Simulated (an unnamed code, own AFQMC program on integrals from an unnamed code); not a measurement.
**CuH (singlet): AFQMC on the coupled-cluster ladder at distance Cu1–H2 = 1.366 Å, def2-TZVP**

How near does AFQMC come to the top of the ladder for CuH (singlet)?

The runs use the unnamed code, Gaussian basis, and an in-house AFQMC program on its integrals; all values are calculated; def2-TZVP, frozen cores.

The runs, in order: PBE (unrestricted); r2SCAN (unrestricted); PBE0 (unrestricted); B3LYP (unrestricted); wB97M-V (unrestricted); B2PLYP (unrestricted); CCSD(T) on RHF; CCSDT(Q) on RHF; Phaseless AFQMC, single-determinant trial on RHF; UHF.

4 further runs of the same task are left out: 4 that didn't finish.

## 1. The geometry

The geometry derives from a PBE0/def2-TZVP stationary point (not a proven minimum). One bond is set to the value named and the two fragments are kept rigid.

2 atoms, charge 0, spin multiplicity 1.

Atoms are counted from 1 here; the program's logs count them from 0.

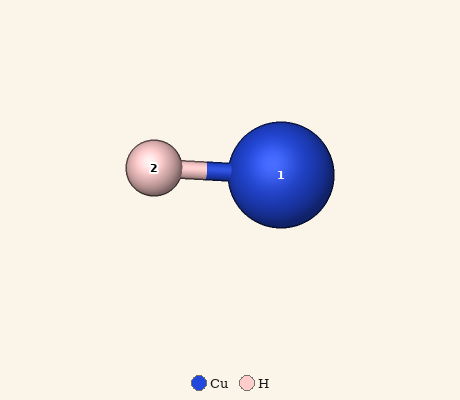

The geometry (copper blue, hydrogen pink); atoms are numbered from 1 in the order of the file.

## 2. PBE (unrestricted)

The input, in.yaml:

```yaml
crystal:
  periodic: [false, false, false]
  atoms:
    - {symbol: Cu, position_ang: [0.000000, 0.000000, 0.000000]}
    - {symbol: H, position_ang: [0.000000, 0.000000, 1.366000]}
basis:
  gaussian: {orbitals: def2-TZVP}
magnetization: {spin_polarized: true, initial_magnetization: 0}
hamiltonian: {xc: {name: PBE}}
output: {orbitals: {seedname: orbitals}}
```

Started as:

```bash
$ dft run in.yaml --threads 1 --pin off --events-out ev --progress --plain --max-ram 1382MiB
```

The program printed:

```text
Functional definition: PBE
  name "PBE"
  cite "Perdew, Burke & Ernzerhof, Phys. Rev. Lett. 77, 3865 (1996) doi:10.1103/PhysRevLett.77.3865"
  parent pbe
  parameter kappa = 0.804
  parameter beta = 0.06672455060314922
  exchange = pbe_x(kappa = kappa, mu = beta*pi^2/3)
  correlation = pbe_c(beta = beta)
497 factors; their error is unknown
mean field evaluation 1: about -44646.2746 eV, gradient 3.6e1 eV
mean field evaluation 2: about -44491.6514 eV, gradient 2.8e2 eV
mean field evaluation 4: about -44648.9811 eV, gradient 1.4e1 eV
mean field evaluation 8: about -44649.5960 eV, gradient 1.5e-1 eV
mean field evaluation 16: about -44649.5683 eV, gradient 2.6e-5 eV
mean field -44649.56826618 eV, -1640.8413692179 hartree, gradient 2.6e-5 eV, S^2 0.000000; 0 other end points of the search recorded, 0 dependent functions left out
reference -44649.56830373 eV, -1640.8413705978 hartree; 15, 15 occupied and 36, 36 virtual orbitals, 497 factors
Total energy: -44649.56830373 eV, -1640.8413705978 hartree
```

It took 0.97 s on 1 thread of Intel Xeon Platinum 8488C (Sapphire Rapids), shared host.

From the report: ⟨S²⟩ of the determinant 0.000 (pure singlet: 0.00).

## 3. r2SCAN (unrestricted)

in.yaml, as its differences from that of step 2:

```diff
@@ -8,3 +8,2 @@
 magnetization: {spin_polarized: true, initial_magnetization: 0}
-hamiltonian: {xc: {name: PBE}}
-output: {orbitals: {seedname: orbitals}}
+hamiltonian: {xc: {name: r2SCAN}}
```

Same command.

The program printed:

```text
Functional definition: r2SCAN
  name "r2SCAN"
  cite "Furness, Kaplan, Ning, Perdew & Sun, J. Phys. Chem. Lett. 11, 8208 (2020) doi:10.1021/acs.jpclett.0c02405"
  cite "Furness, Kaplan, Ning, Perdew & Sun, J. Phys. Chem. Lett. 11, 9248 (2020) doi:10.1021/acs.jpclett.0c03077"
  parent r2scan
  parameter k0 = 0.174
  parameter k1 = 0.065
  parameter a1 = 4.9479
  exchange = r2scan_x(k0 = k0, k1 = k1, a1 = a1)
  correlation = r2scan_c
497 factors; their error is unknown
mean field evaluation 1: about -44652.2331 eV, gradient 4.0e1 eV
mean field evaluation 2: about -44502.6537 eV, gradient 2.8e2 eV
mean field evaluation 4: about -44655.3195 eV, gradient 1.2e1 eV
mean field evaluation 8: about -44655.7065 eV, gradient 6.7e-2 eV
mean field -44655.70651818 eV, -1641.0669458179 hartree, gradient 1.3e-5 eV, S^2 0.000000; 0 other end points of the search recorded, 0 dependent functions left out
reference -44655.70653576 eV, -1641.0669464642 hartree; 15, 15 occupied and 36, 36 virtual orbitals, 497 factors
Total energy: -44655.70653576 eV, -1641.0669464642 hartree
```

Wall time 1.9 s (1 thread of Intel Xeon Platinum 8488C (Sapphire Rapids), shared host).

From the report: ⟨S²⟩ of the determinant 0.000 (pure singlet: 0.00).

## 4. PBE0 (unrestricted)

in.yaml, as its differences from that of step 3:

```diff
@@ -8,2 +8,3 @@
 magnetization: {spin_polarized: true, initial_magnetization: 0}
-hamiltonian: {xc: {name: r2SCAN}}
+hamiltonian: {xc: {name: PBE0}}
+output: {orbitals: {seedname: orbitals}}
```

The command is unchanged.

The program printed:

```text
Functional definition: PBE0
  name "PBE0"
  cite "Adamo & Barone, J. Chem. Phys. 110, 6158 (1999) doi:10.1063/1.478522"
  cite "Perdew, Burke & Ernzerhof, Phys. Rev. Lett. 77, 3865 (1996) doi:10.1103/PhysRevLett.77.3865"
  parent pbe
  parameter a = 0.25
  parameter kappa = 0.804
  parameter beta = 0.06672455060314922
  exchange = (1 - a)*pbe_x(kappa = kappa, mu = beta*pi^2/3) + a*exact_x
  correlation = pbe_c(beta = beta)
521 factors; integrals over basis functions are off by at most 1.2e-3 eV
mean field evaluation 1: about -44646.1146 eV, gradient 4.1e1 eV
mean field evaluation 2: about -44584.4351 eV, gradient 2.0e2 eV
mean field evaluation 4: about -44649.2811 eV, gradient 5.4e0 eV
mean field evaluation 8: about -44649.3747 eV, gradient 1.8e-1 eV
mean field evaluation 16: about -44649.3749 eV, gradient 7.1e-5 eV
mean field -44649.37494538 eV, -1640.8342648093 hartree, gradient 7.1e-5 eV, S^2 0.000000; 0 other end points of the search recorded, 0 dependent functions left out
reference -44649.37497366 eV, -1640.8342658487 hartree; 15, 15 occupied and 36, 36 virtual orbitals, 521 factors
Total energy: -44649.37497366 eV, -1640.8342658487 hartree
```

Run time: 1.1 s. Hardware: 1 thread of Intel Xeon Platinum 8488C (Sapphire Rapids), shared host.

From the report: ⟨S²⟩ of the determinant 0.000 (pure singlet: 0.00).

## 5. B3LYP (unrestricted)

in.yaml, as its differences from that of step 4:

```diff
@@ -8,3 +8,2 @@
 magnetization: {spin_polarized: true, initial_magnetization: 0}
-hamiltonian: {xc: {name: PBE0}}
-output: {orbitals: {seedname: orbitals}}
+hamiltonian: {xc: {name: B3LYP}}
```

The command is unchanged.

The program printed:

```text
Functional definition: B3LYP
  name "B3LYP"
  cite "Stephens, Devlin, Chabalowski & Frisch, J. Phys. Chem. 98, 11623 (1994) doi:10.1021/j100096a001"
  cite "Becke, Phys. Rev. A 38, 3098 (1988) doi:10.1103/PhysRevA.38.3098"
  cite "Lee, Yang & Parr, Phys. Rev. B 37, 785 (1988) doi:10.1103/PhysRevB.37.785"
  cite "Vosko, Wilk & Nusair, Can. J. Phys. 58, 1200 (1980) doi:10.1139/p80-159"
  parameter a0 = 0.2
  parameter ax = 0.72
  parameter ac = 0.81
  exchange = (1 - a0 - ax)*slater_x + ax*b88_x + a0*exact_x
  correlation = (1 - ac)*vwn_rpa_c + ac*lyp_c
521 factors; integrals over basis functions are off by at most 1.2e-3 eV
mean field evaluation 1: about -44654.4126 eV, gradient 4.0e1 eV
mean field evaluation 2: about -44581.1005 eV, gradient 2.1e2 eV
mean field evaluation 4: about -44657.5124 eV, gradient 7.0e0 eV
mean field evaluation 8: about -44657.6561 eV, gradient 2.4e-1 eV
mean field evaluation 16: about -44657.6563 eV, gradient 1.5e-5 eV
mean field -44657.65634110 eV, -1641.1386004889 hartree, gradient 1.5e-5 eV, S^2 0.000000; 0 other end points of the search recorded, 0 dependent functions left out
reference -44657.65652755 eV, -1641.1386073407 hartree; 15, 15 occupied and 36, 36 virtual orbitals, 521 factors
Total energy: -44657.65652755 eV, -1641.1386073407 hartree
```

Run time: 1.2 s. Hardware: 1 thread of Intel Xeon Platinum 8488C (Sapphire Rapids), shared host.

From the report: ⟨S²⟩ of the determinant 0.000 (pure singlet: 0.00).

## 6. wB97M-V (unrestricted)

in.yaml, as its differences from that of step 5:

```diff
@@ -8,2 +8,3 @@
 magnetization: {spin_polarized: true, initial_magnetization: 0}
-hamiltonian: {xc: {name: B3LYP}}
+hamiltonian: {xc: {name: wB97M-V}}
+output: {orbitals: {seedname: orbitals}}
```

Same command.

The program printed:

```text
Functional definition: wB97M-V
  name "wB97M-V"
  cite "Mardirossian & Head-Gordon, J. Chem. Phys. 144, 214110 (2016) doi:10.1063/1.4952647"
  cite "Becke, J. Chem. Phys. 107, 8554 (1997) doi:10.1063/1.475007"
  cite "Vydrov & Van Voorhis, J. Chem. Phys. 133, 244103 (2010) doi:10.1063/1.3521275"
  # Of w^i u^j: cxij and so on, Table III.
  parameter omega = 0.3/bohr
  parameter cx = 0.15
  parameter cx01 = 1.007
  parameter cx10 = 0.259
  parameter css00 = 0.443
  parameter css04 = -1.437
  parameter css10 = -4.535
  parameter css20 = -3.390
  parameter css43 = 4.278
  parameter cos00 = 1.000
  parameter cos10 = 1.358
  parameter cos20 = 2.924
  parameter cos21 = -8.812
  parameter cos60 = -1.390
  parameter cos61 = 9.142
  parameter b = 6.0
  parameter c = 0.01
  gx(w, u) = 1 - cx + cx01*u + cx10*w
  gss(w, u) = css00 + css04*u^4 + css10*w + css20*w^2 + css43*w^4*u^3
  gos(w, u) = cos00 + cos10*w + (cos20 + cos21*u)*w^2 + (cos60 + cos61*u)*w^6
  exchange = spin_sum(e_x_unif_sr(omega)*gx(b97_w, b97_u_x)) + cx*exact_x_sr(omega) + exact_x_lr(omega)
  correlation = spin_sum(e_c_pw_mod_same_spin*gss(b97_w, b97_u_same))
      + integral(e_c_pw_mod_opposite_spin*gos(b97_w_opposite, b97_u_opposite)) + vv10(b, c)
521 factors; integrals over basis functions are off by at most 1.2e-3 eV
100 factors; integrals over basis functions are off by at most 7.7e-5 eV
mean field evaluation 1: about -44650.2556 eV, gradient 4.1e1 eV
mean field evaluation 2: about -44629.8483 eV, gradient 1.3e2 eV
mean field evaluation 4: about -44653.4747 eV, gradient 1.7e0 eV
mean field evaluation 8: about -44653.4992 eV, gradient 1.3e-1 eV
mean field evaluation 16: about -44653.4994 eV, gradient 3.1e-4 eV
mean field -44653.49940298 eV, -1640.9858358306 hartree, gradient 1.9e-5 eV, S^2 0.000000; 0 other end points of the search recorded, 0 dependent functions left out
reference -44653.49944731 eV, -1640.9858374597 hartree; 15, 15 occupied and 36, 36 virtual orbitals, 521 factors
Total energy: -44653.49944731 eV, -1640.9858374597 hartree
```

It took 3.7 s on 1 thread of Intel Xeon Platinum 8488C (Sapphire Rapids), shared host.

From the report: ⟨S²⟩ of the determinant 0.000 (pure singlet: 0.00).

## 7. B2PLYP (unrestricted)

in.yaml, as its differences from that of step 6:

```diff
@@ -8,3 +8,3 @@
 magnetization: {spin_polarized: true, initial_magnetization: 0}
-hamiltonian: {xc: {name: wB97M-V}}
-output: {orbitals: {seedname: orbitals}}
+hamiltonian: {xc: {name: B2PLYP}}
+correlation: {electrons: outside_noble_gas}
```

Same command.

The program printed:

```text
Functional definition: B2PLYP
  name "B2PLYP"
  cite "Grimme, J. Chem. Phys. 124, 034108 (2006) doi:10.1063/1.2148954"
  cite "Becke, Phys. Rev. A 38, 3098 (1988) doi:10.1103/PhysRevA.38.3098"
  cite "Lee, Yang & Parr, Phys. Rev. B 37, 785 (1988) doi:10.1103/PhysRevB.37.785"
  parameter a = 0.53
  parameter c = 0.27
  exchange = (1 - a)*b88_x + a*exact_x
  correlation = (1 - c)*lyp_c + c*(mp2_os + mp2_ss)
521 factors; integrals over basis functions are off by at most 1.2e-3 eV
mean field evaluation 1: about -44640.4767 eV, gradient 4.3e1 eV
mean field evaluation 2: about -44640.5012 eV, gradient 4.3e1 eV
mean field evaluation 4: about -44643.7319 eV, gradient 3.2e0 eV
mean field evaluation 8: about -44643.7571 eV, gradient 3.5e-1 eV
mean field evaluation 16: about -44643.7576 eV, gradient 3.1e-5 eV
mean field -44643.75759262 eV, -1640.6278309031 hartree, gradient 1.2e-6 eV, S^2 0.000000; 0 other end points of the search recorded, 0 dependent functions left out
9 core orbitals not correlated: weight in the atoms' cores, before any rotation towards them, 1.000 or more for the frozen orbitals, at most 0.000 for the correlated occupied ones
reference -44643.75771005 eV, -1640.6278352187 hartree; 6, 6 occupied and 36, 36 virtual orbitals, 521 factors
second order -15.18842668 eV of doubles, -0.00000000 eV of singles
Total energy: -44647.85858526 eV, -1640.7785396027 hartree
```

Run time: 1.8 s. Hardware: 1 thread of Intel Xeon Platinum 8488C (Sapphire Rapids), shared host.

From the report: ⟨S²⟩ of the determinant 0.000 (pure singlet: 0.00).

(Part 1 of 2 ends here.)
